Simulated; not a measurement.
# V_Sn-H2 in SnO2 (P4_2/mnm), charge +1

Aim: the structure, spin and electronic states of V_Sn-H2 in SnO2 (P4_2/mnm) with charge +1. The model is a cell of 72 host atoms with 1 Sn taken out and 2 H put in.

Calculated with an electronic-structure code; plane-wave PAW DFT, PBEsol; relaxation and single points of a defect supercell at fixed charge in a uniform background.

In doubt: warnings of the run leave room for a lower electronic state, so energies may not be the lowest and differences between runs may mislead.

**1. The starting structure**

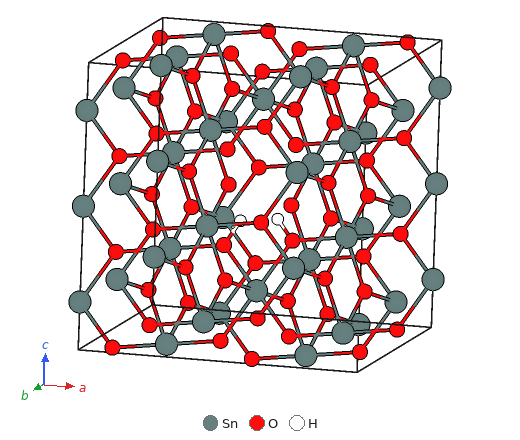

The starting structure, seen from a free direction (tin teal, oxygen red, hydrogen white). Some periodic images of atoms are drawn too.

The cell holds 73 atoms: 23 Sn, 48 O and 2 H. Cell: a = 9.537 Å, b = 9.538 Å, c = 9.634 Å, α = 90.0°, β = 90.0°, γ = 90.0°. It derives from SnO2 (space group P4_2/mnm). Nearest the centre at fractional (0.500, 0.500, 0.667): H73 at 1.08 Å, H72 at 1.08 Å, O18 at 2.07 Å, O68 at 2.07 Å, O47 at 2.07 Å, O28 at 2.07 Å, O53 at 2.07 Å, O34 at 2.07 Å. The cell carries charge +1.

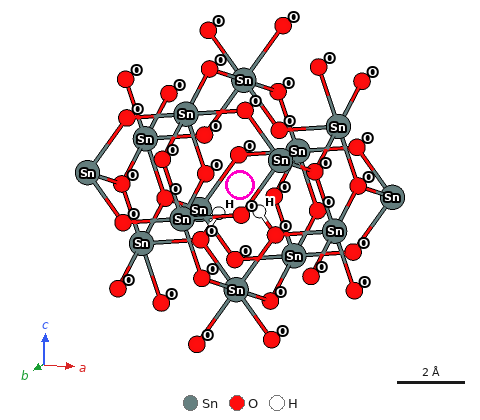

The atoms within 5 Å of the centre. A ring marks the centre wherever it is empty.

Known beforehand: the electronic dielectric constant, (4.60, 4.60, 4.91), and the static one, (13.48, 13.48, 10.41), from a response run on this crystal (DFPT, PBEsol) at that run's own cell.

The cell's shortest repeat is 9.5 Å.

Spin is on, and the cell's moment is fixed at 1 μB.

**2. Relaxing the atoms, PBEsol**

Each atom starts 0.05 Å or so off its site in a random direction: a symmetric start keeps its symmetry, and would miss off-centre moves and Jahn–Teller distortions. Forces are taken at one point at (¼, ¼, ¼). The cell holds 1 electron fewer than the neutral one, with a uniform background that keeps it neutral on the whole. The electron count is odd, so at least one spin is unpaired; this run locks the moment at 1 μB.

A first try with fixed occupations did not converge (60 cycles in all, 13 min). This run has a Fermi–Dirac width of 0.01 eV.

qp1_M1.relax_smeared/input.yaml reads:

```yaml
crystal:
  lattice:
    - [9.53658641, 0.0, 0.0]
    - [0.0, 9.53787139, 0.0]
    - [0.0, 0.0, 9.63413874]
  atoms:
    - { symbol: Sn, position: [0.25, 0.25, 0.16666667] }
    - { symbol: Sn, position: [0.0, 0.0, 0.0] }
    - { symbol: O, position: [0.1531256, 0.15317046, 0.0] }
    - { symbol: O, position: [0.4031256, 0.09682954, 0.16666667] }
    - { symbol: O, position: [0.0968744, 0.40317046, 0.16666667] }
    - { symbol: O, position: [0.3468744, 0.34682954, 0.0] }
    - { symbol: Sn, position: [0.25, 0.25, 0.5] }
    - { symbol: Sn, position: [0.0, 0.0, 0.33333333] }
    - { symbol: O, position: [0.1531256, 0.15317046, 0.33333333] }
    - { symbol: O, position: [0.4031256, 0.09682954, 0.5] }
    - { symbol: O, position: [0.0968744, 0.40317046, 0.5] }
    - { symbol: O, position: [0.3468744, 0.34682954, 0.33333333] }
    - { symbol: Sn, position: [0.25, 0.25, 0.83333333] }
    - { symbol: Sn, position: [0.0, 0.0, 0.66666667] }
    - { symbol: O, position: [0.1531256, 0.15317046, 0.66666667] }
    - { symbol: O, position: [0.4031256, 0.09682954, 0.83333333] }
    - { symbol: O, position: [0.0968744, 0.40317046, 0.83333333] }
    - { symbol: O, position: [0.3468744, 0.34682954, 0.66666667] }
    - { symbol: Sn, position: [0.25, 0.75, 0.16666667] }
    - { symbol: Sn, position: [0.0, 0.5, 0.0] }
    - { symbol: O, position: [0.1531256, 0.65317046, 0.0] }
    - { symbol: O, position: [0.4031256, 0.59682954, 0.16666667] }
    - { symbol: O, position: [0.0968744, 0.90317046, 0.16666667] }
    - { symbol: O, position: [0.3468744, 0.84682954, 0.0] }
    - { symbol: Sn, position: [0.25, 0.75, 0.5] }
    - { symbol: Sn, position: [0.0, 0.5, 0.33333333] }
    - { symbol: O, position: [0.1531256, 0.65317046, 0.33333333] }
    - { symbol: O, position: [0.4031256, 0.59682954, 0.5] }
    - { symbol: O, position: [0.0968744, 0.90317046, 0.5] }
    - { symbol: O, position: [0.3468744, 0.84682954, 0.33333333] }
    - { symbol: Sn, position: [0.25, 0.75, 0.83333333] }
    - { symbol: Sn, position: [0.0, 0.5, 0.66666667] }
    - { symbol: O, position: [0.1531256, 0.65317046, 0.66666667] }
    - { symbol: O, position: [0.4031256, 0.59682954, 0.83333333] }
    - { symbol: O, position: [0.0968744, 0.90317046, 0.83333333] }
    - { symbol: O, position: [0.3468744, 0.84682954, 0.66666667] }
    - { symbol: Sn, position: [0.75, 0.25, 0.16666667] }
    - { symbol: Sn, position: [0.5, 0.0, 0.0] }
    - { symbol: O, position: [0.6531256, 0.15317046, 0.0] }
    - { symbol: O, position: [0.9031256, 0.09682954, 0.16666667] }
    - { symbol: O, position: [0.5968744, 0.40317046, 0.16666667] }
    - { symbol: O, position: [0.8468744, 0.34682954, 0.0] }
    - { symbol: Sn, position: [0.75, 0.25, 0.5] }
    - { symbol: Sn, position: [0.5, 0.0, 0.33333333] }
    - { symbol: O, position: [0.6531256, 0.15317046, 0.33333333] }
    - { symbol: O, position: [0.9031256, 0.09682954, 0.5] }
    - { symbol: O, position: [0.5968744, 0.40317046, 0.5] }
    - { symbol: O, position: [0.8468744, 0.34682954, 0.33333333] }
    - { symbol: Sn, position: [0.75, 0.25, 0.83333333] }
    - { symbol: Sn, position: [0.5, 0.0, 0.66666667] }
    - { symbol: O, position: [0.6531256, 0.15317046, 0.66666667] }
    - { symbol: O, position: [0.9031256, 0.09682954, 0.83333333] }
    - { symbol: O, position: [0.5968744, 0.40317046, 0.83333333] }
    - { symbol: O, position: [0.8468744, 0.34682954, 0.66666667] }
    - { symbol: Sn, position: [0.75, 0.75, 0.16666667] }
    - { symbol: Sn, position: [0.5, 0.5, 0.0] }
    - { symbol: O, position: [0.6531256, 0.65317046, 0.0] }
    - { symbol: O, position: [0.9031256, 0.59682954, 0.16666667] }
    - { symbol: O, position: [0.5968744, 0.90317046, 0.16666667] }
    - { symbol: O, position: [0.8468744, 0.84682954, 0.0] }
    - { symbol: Sn, position: [0.75, 0.75, 0.5] }
    - { symbol: Sn, position: [0.5, 0.5, 0.33333333] }
    - { symbol: O, position: [0.6531256, 0.65317046, 0.33333333] }
    - { symbol: O, position: [0.9031256, 0.59682954, 0.5] }
    - { symbol: O, position: [0.5968744, 0.90317046, 0.5] }
    - { symbol: O, position: [0.8468744, 0.84682954, 0.33333333] }
    - { symbol: Sn, position: [0.75, 0.75, 0.83333333] }
    - { symbol: O, position: [0.6531256, 0.65317046, 0.66666667] }
    - { symbol: O, position: [0.9031256, 0.59682954, 0.83333333] }
    - { symbol: O, position: [0.5968744, 0.90317046, 0.83333333] }
    - { symbol: O, position: [0.8468744, 0.84682954, 0.66666667] }
    - { symbol: H, position: [0.445669, 0.546712, 0.579659] }
    - { symbol: H, position: [0.554331, 0.453288, 0.579659] }
  host:
    repeats: [2, 2, 3]
    atoms:
      - { symbol: Sn, position: [0.5, 0.5, 0.5] }
      - { symbol: Sn, position: [0.0, 0.0, 0.0] }
      - { symbol: O, position: [0.3062512, 0.30634092, 0.0] }
      - { symbol: O, position: [0.8062512, 0.19365908, 0.5] }
      - { symbol: O, position: [0.1937488, 0.80634092, 0.5] }
      - { symbol: O, position: [0.6937488, 0.69365908, 0.0] }
total_charge: 1
basis:
  ecutwfc: 420
  xc_grid: 2
hamiltonian:
  xc: pbesol
  pseudopotentials: { kind: paw, paw: { folder: soft_1 }, xc_functional: pbe }
kpoints:
  mp_grid: { grid: [1, 1, 1], shift: [0.25, 0.25, 0.25] }
magnetization:
  spin_polarized: true
  initial_magnetization: 1
  spin_locking: { lock_magnetization: hard }
scf:
  occupations: { method: fermi_dirac, width: 0.01 }
  max_iter: 60
output:
  forces: true
  charged_corrections:
    epsilon: [4.6, 4.6, 4.91]
    static_epsilon: [13.48, 13.48, 10.41]
    defect_position: [0.5, 0.5, 0.666667]
relax:
  f_tol: 0.02
  max_steps: 80
  random_displacement: { amplitude: 0.05, seed: 740 }
checkpoint:
  write: "../qp1_M1.relax_smeared.run"
  compress: false
  write_wavefunctions: true
  write_every: 100000
```

Started as:

```console
> dft run input.yaml --threads 4 --pin off --max-ram 15073MiB --backend cpu --events-out ev --progress --plain --runs-dir out
```

Numbers of over 12 decimals in the logs are rounded to 6 here.

Log:

```text
[... repeated set-up lines and file paths are left out, and long positions are rounded to six places ...]
Engine: dft, x86_64-unknown-linux-gnu
Pseudopotentials: kind: paw
Pseudopotential: Sn, paw, valence charge 14, recommended cutoff 420 eV (normal), soft_1/Sn.paw
Pseudopotential: O, paw, valence charge 6, recommended cutoff 420 eV (normal), soft_1/O.paw
Pseudopotential: H, paw, valence charge 1, recommended cutoff 420 eV (normal), soft_1/H.paw
Functional definition: PBEsol
  exchange = pbesol_x
  correlation = pbesol_c
Crystal: 73 atoms, lattice volume = 876.309 Å³
Basis set: ecut = 420 eV, 17113 PW (Γ), exchange–correlation on 128×128×144 points (8 copies of the dense FFT grid, shifted against one another)
Bands: 379, of which v1, the nominal top of the filled ones, is band 306 counted from 1 (305 counted from 0)
Symmetry: 1 space group operations
k-points: 1
Non-local potential: Sn, projectors of the file, l = 0: 2, l = 1: 2, l = 2: 2, l = 3: 1
Non-local potential: O, projectors of the file, l = 0: 2, l = 1: 2, l = 2: 1
Non-local potential: H, projectors of the file, l = 0: 2, l = 1: 1
PAW form: soft (Blöchl's): semilocal exchange-correlation on the pseudo side does not see the compensation charge
PAW frozen core: Sn, regenerated for the run's functional, and the local potential with it (the file was generated under x = pbe(κ = 0.804, μ = 0.219515), c = pbe(β = 0.066725))
PAW frozen core: O, regenerated for the run's functional, and the local potential with it (the file was generated under x = pbe(κ = 0.804, μ = 0.219515), c = pbe(β = 0.066725))
PAW one-centre angular grid: Sn, 590 points (default); XC on 64 Gauss nodes
PAW one-centre angular grid: O, 110 points (default); XC on 64 Gauss nodes
PAW one-centre angular grid: H, 110 points (default); XC on 64 Gauss nodes
Initial density: superposition of atomic densities (chi_scale 0.1, normalization cell, long waves kept (reshape's long-wave potential 0.37 eV rms))
Starting moments: Σ|m| = 1 μB on 73 of 73 sites
Initial wavefunctions: pseudopotential atomic-orbital guess
Functional: x = pbesol(κ = 0.804, μ = 0.123457), c = pbesol(β = 0.046)
SCF iter   1: F=—  HF=-163810.859123 eV  |F-HF|=—  |Δ(HF+E_count)|=         —  Δρ=4.13e-2 (↑3.75e-2 ↓4.13e-2)  dr2=5.16e1  dr2_m=2.45e-1  M=1.000 μB ∫|m|=1.063 μB  β_m=0.30  ethr=3.10e-3  ⟨swp⟩=5.0  Hψ=2740  notcnv=0  defer=100
preconditioner: auto → Resta (q_TF=auto, 2.569 Å⁻¹)  ε∞=3.5  [insulator: Δε(μ)=0.137 eV  Ē_g=19.716 eV  σ=0.010 eV  W_gap=1.00  n_scr=250 (ndim 8)  ℏωp=31.0 eV  f_vac=0.000  D(μ)=0.22/eV (n_scr^D=0)  ε∞_Penn≈3.5]
spin=Collinear: Resta preconditioning applied to the charge; magnetization (m = ρ↑ − ρ↓) channel mixes plain (no charge-response kernel on spin).
SCF iter   2: F=—  HF=-163803.857354 eV  |F-HF|=—  |Δ(HF+E_count)|=    7.00e0  Δρ=2.78e-2 (↑2.60e-2 ↓2.78e-2)  dr2=2.06e1  dr2_m=1.84e-1  M=1.000 μB ∫|m|=1.079 μB  β_m=0.38  ethr=3.10e-3  ⟨swp⟩=3.0  Hψ=1257  notcnv=0  defer=136
SCF iter   3: F=—  HF=-163803.382539 eV  |F-HF|=—  |Δ(HF+E_count)|=   4.75e-1  Δρ=3.23e-2 (↑2.47e-2 ↓3.23e-2)  dr2=3.43e1  dr2_m=3.61e-1  M=1.000 μB ∫|m|=1.139 μB  β_m=0.36  ethr=3.10e-3  ⟨swp⟩=2.5  Hψ=1173  notcnv=0  defer=136
SCF iter   4: F=—  HF=-163801.281516 eV  |F-HF|=—  |Δ(HF+E_count)|=    2.10e0  Δρ=2.25e-2 (↑1.25e-2 ↓2.25e-2)  dr2=1.11e1  dr2_m=4.24e-1  M=1.000 μB ∫|m|=1.626 μB  β_m=0.33  ethr=3.10e-3  ⟨swp⟩=2.0  Hψ=890  notcnv=0  defer=136
SCF iter   5: F=—  HF=-163800.900490 eV  |F-HF|=—  |Δ(HF+E_count)|=   3.81e-1  Δρ=2.49e-2 (↑1.17e-2 ↓2.49e-2)  dr2=1.62e1  dr2_m=5.17e-1  M=1.000 μB ∫|m|=1.388 μB  β_m=0.26  ethr=1.81e-3  ⟨swp⟩=2.0  Hψ=768  notcnv=0  defer=136
SCF iter   6: F=—  HF=-163800.716152 eV  |F-HF|=—  |Δ(HF+E_count)|=   1.84e-1  Δρ=1.37e-2 (↑8.62e-3 ↓1.37e-2)  dr2=6.10e0  dr2_m=1.70e-1  M=1.000 μB ∫|m|=1.229 μB  β_m=0.23  ethr=1.81e-3  ⟨swp⟩=2.0  Hψ=755  notcnv=0  defer=136
SCF iter   7: F=—  HF=-163800.362671 eV  |F-HF|=—  |Δ(HF+E_count)|=   3.53e-1  Δρ=7.45e-3 (↑3.99e-3 ↓7.45e-3)  dr2=1.01e0  dr2_m=8.89e-2  M=1.000 μB ∫|m|=1.707 μB  β_m=0.31  ethr=9.98e-4  ⟨swp⟩=2.0  Hψ=761  notcnv=0  defer=136
SCF iter   8: F=—  HF=-163800.347497 eV  |F-HF|=—  |Δ(HF+E_count)|=   1.52e-2  Δρ=4.61e-3 (↑1.98e-3 ↓4.61e-3)  dr2=3.78e-1  dr2_m=2.48e-2  M=1.000 μB ∫|m|=1.778 μB  β_m=0.40  ethr=1.66e-4  ⟨swp⟩=2.0  Hψ=866  notcnv=0  defer=136
SCF iter   9: F=—  HF=-163800.394294 eV  |F-HF|=—  |Δ(HF+E_count)|=   4.68e-2  Δρ=5.08e-3 (↑3.80e-3 ↓5.08e-3)  dr2=8.27e-1  dr2_m=4.30e-2  M=1.000 μB ∫|m|=1.981 μB  β_m=0.34  ethr=6.19e-5  ⟨swp⟩=2.0  Hψ=946  notcnv=0  defer=136
SCF iter  10: F=—  HF=-163800.364748 eV  |F-HF|=—  |Δ(HF+E_count)|=   2.95e-2  Δρ=3.06e-3 (↑2.38e-3 ↓3.06e-3)  dr2=2.58e-1  dr2_m=2.07e-2  M=1.000 μB ∫|m|=2.041 μB  β_m=0.40  ethr=6.19e-5  ⟨swp⟩=2.0  Hψ=762  notcnv=0  defer=136
SCF iter  11: F=—  HF=-163800.361396 eV  |F-HF|=—  |Δ(HF+E_count)|=   3.35e-3  Δρ=2.36e-3 (↑1.04e-3 ↓2.36e-3)  dr2=6.56e-2  dr2_m=1.60e-2  M=1.000 μB ∫|m|=2.136 μB  β_m=0.44  ethr=4.22e-5  ⟨swp⟩=2.0  Hψ=644  notcnv=0  defer=136
[...]
relax step   6: F+E_penalty+E_count = -163802.64816698 eV  Δ(F+E_penalty+E_count) = -3.399e-2 eV  max|allowed force component| = 5.624e-1 eV/Å  Δτ_max = 0.1951 Å  (17 SCF iters, dr2 threshold 2.75e-6 eV, accepted)
relax step   7: F+E_penalty+E_count = -163802.66308846 eV  Δ(F+E_penalty+E_count) = -1.492e-2 eV  max|allowed force component| = 8.661e-2 eV/Å  Δτ_max = 0.0862 Å  (10 SCF iters, dr2 threshold 6.97e-5 eV, accepted)
relax step   8: F+E_penalty+E_count = -163802.64175449 eV  Δ(F+E_penalty+E_count) = +2.133e-2 eV  max|allowed force component| = 2.561e-1 eV/Å  Δτ_max = 0.0549 Å  (19 SCF iters, dr2 threshold 4.69e-7 eV, rejected (line search))
relax step   9: F+E_penalty+E_count = -163802.66680239 eV  Δ(F+E_penalty+E_count) = -3.714e-3 eV  max|allowed force component| = 2.072e-2 eV/Å  Δτ_max = 0.0264 Å  (20 SCF iters, accepted)
[...]
relax step  10: F+E_penalty+E_count = -163802.66701151 eV  Δ(F+E_penalty+E_count) = -2.091e-4 eV  max|allowed force component| = 7.433e-3 eV/Å  Δτ_max = 0.0054 Å  (17 SCF iters, accepted)
NSCF: frozen V_eff on 1 k-points
the band table was solved once a step of the walk had ended and its energy, with any forces and stress, was formed, with the checks that follow a solve (3078 applications of the Hamiltonian). They found nothing against the state; [...]
SCF converged after 17 iterations
Stability checked in part: among states of this total moment the steps that led to this state did not find it unstable. No probe was made; neither looks for a lower state of another moment (fixed_total_moment; see scf.lower_state_search)
Magnetization: 1.0000 μB (306.0000 up, 305.0000 down)
Absolute magnetization: 2.4983 μB (∫|ρ↑−ρ↓|, with the PAW one-centre terms)
Spin contamination: 0.6998 ħ² per cell (⟨S²⟩ above its minimum at these occupations)
Per-site moments (μB) at R_I (Å): [(-7.540384441862779e-5, 0.850927), (-6.406503179553969e-6, 0.852095), (0.00449765, 0.854479), [... 70 left out ...]
Free energy (F): -163802.667012 eV
Harris-Foulkes:  -163802.667012 eV  (|F-HF|=7.63e-9)
Internal energy: -163802.666751 eV  (E = F + TS)
E sigma→0 (E₀):  -163802.666881 eV
Entropy (-TS):   -0.000261 eV (-0.004 meV/atom)
Fermi energy:    8.432761 (↑ 8.447525, ↓ 8.432075) eV
--- Per-component energies (eV) ---
  E_band       = -1783.405536
  E_kinetic    = 12008.122313
  E_local      = -38791.395445  (includes V_loc(G=0)·N_el)
  E_nonlocal   = 5924.111707
  E_hartree    = 17460.181356
  E_xc         = -6238.780442
  E_vxc        = -6183.692390  (∫ρ·V_xc dr)
  E_paw        = -106446.773625  (= ΣΔE_a)
  E_vpaw       = -9660.958207  (= ΣTr[D̂ρ^β])
  E_aug_tail   = 0.044559  (compensation charges beyond the density's cutoff)
  E_ewald      = -47726.422304
  E_core_change = 8.245129  (= ΣΔE_core)
  E_smearing   = -0.000261  (= −TS)
  E_closure    = 0.000000  (closes the sum)
  E_deformation_potential = 17.085293  (in the stress; not in F)
  Σ components = -163802.667012   (vs F -163802.667012, Δ=0.00e0)
--- Forces (eV/Å), atoms counted from 1 ---
  atom   1  Sn     0.00127096    -0.00003085    -0.00217181
  atom   2  Sn     0.00119693     0.00018405     0.00127293
  [... 15 atoms left out ...]
  atom  18  O     -0.00156501    -0.00558991     0.00230548
  [... 9 atoms left out ...]
  atom  28  O      0.00468062    -0.00141977    -0.00397180
  [... 5 atoms left out ...]
  atom  34  O      0.00169543     0.00298907     0.00030065
  [... 12 atoms left out ...]
  atom  47  O     -0.00315708     0.00069796    -0.00374916
  [... 5 atoms left out ...]
  atom  53  O      0.00077333     0.00038096     0.00260156
  [... 2 atoms left out ...]
  atom  56  Sn    -0.00397597    -0.00192591    -0.00114758
  [... 5 atoms left out ...]
  atom  62  Sn     0.00073320    -0.00135266    -0.00444198
  [... 5 atoms left out ...]
  atom  68  O      0.00026587    -0.00288848    -0.00509724
  [... 3 atoms left out ...]
  atom  72  H     -0.00160241     0.00033065     0.00310422
  atom  73  H      0.00168556     0.00477718     0.00301692
  max |Σ_I F_I| component: 2.07e-5 eV/Å
--- Charged-cell corrections in eV (Makov–Payne, q = +1.000 e, ε = [13.480, 13.480, 10.410]) ---
  F (periodic)     = -163802.667012  (uncorrected; the corrections below are reported, never added to it)
  E_corr1          = +0.171457  (monopole, q²α_M/2ε̄L, of the cell on which ε is isotropic)
  F Makov-Payne    = -163802.495555  (F + E_corr1; no measured alignment; for a localised charge, not one spread in a band: unchecked)
  no potential alignment in this run, which stands beside a crystal: run the host's input off dft write-host-input, and read the two finished runs by dft place-levels (neither reads a slab, a wire or a sheet, whose cell leaves a vacuum)
--- Band table (eV) ---
  k-point 0 ↑: bands = ["-12.2378", "-12.2244", "-12.1978", "-12.1322", [... 371 left out ...] "19.5083", "19.5299", "19.6186", "19.6408"]
  k-point 0 ↓: bands = ["-12.2357", "-12.2202", "-12.1972", "-12.1309", [... 371 left out ...] "19.5166", "19.5410", "19.6237", "19.6488"]
--- Relaxed structure (10 steps of the walk, 9 accepted, 0 SCFs on fresh bases) ---
  F+E_penalty+E_count = -163802.66701151 eV   max|allowed force component| = 7.433e-3 eV/Å
  atoms:
    - { symbol: Sn, position: [0.250505, 0.249609, 0.166281] }
    - { symbol: Sn, position: [-0.000576, -4.928831822152549e-5, 0.000369] }
    [... 15 atoms left out ...]
    - { symbol: O, position: [0.339815, 0.356582, 0.664197] }
    [... 9 atoms left out ...]
    - { symbol: O, position: [0.396391, 0.594088, 0.499833] }
    [... 5 atoms left out ...]
    - { symbol: O, position: [0.397738, 0.600567, 0.839455] }
    [... 12 atoms left out ...]
    - { symbol: O, position: [0.602914, 0.405745, 0.500426] }
    [... 5 atoms left out ...]
    - { symbol: O, position: [0.597945, 0.397738, 0.836537] }
    [... 2 atoms left out ...]
    - { symbol: Sn, position: [0.499992, 0.499698, -0.004353] }
    [... 5 atoms left out ...]
    - { symbol: Sn, position: [0.499868, 0.500041, 0.333686] }
    [... 5 atoms left out ...]
    - { symbol: O, position: [0.657760, 0.646534, 0.663374] }
    [... 3 atoms left out ...]
    - { symbol: H, position: [0.383481, 0.526472, 0.578613] }
    - { symbol: H, position: [0.615683, 0.474048, 0.578712] }
```

Elapsed: 47 min, on 4 threads of AMD EPYC 7571, shared host; peak memory 4.3 GiB; 3 h of CPU time.

[end of part 1 of 2]

[Logs are printed without paths, hosts, clocks, repeated set-up lines and the standing remarks that a program may print on its own settings, such as how far it seeks lower states.]

[Hosts, paths, dates, database ids (printed as entryN), source tags and the programs' standing remarks are cut or masked in the printed files.]

[A defect's name tells the site on which it was built; relaxed atoms can leave that site.]

[For some hosts the program warned that the k-mesh of the response run may be too coarse for force constants and the static dielectric constant; such warnings are not shown here.]
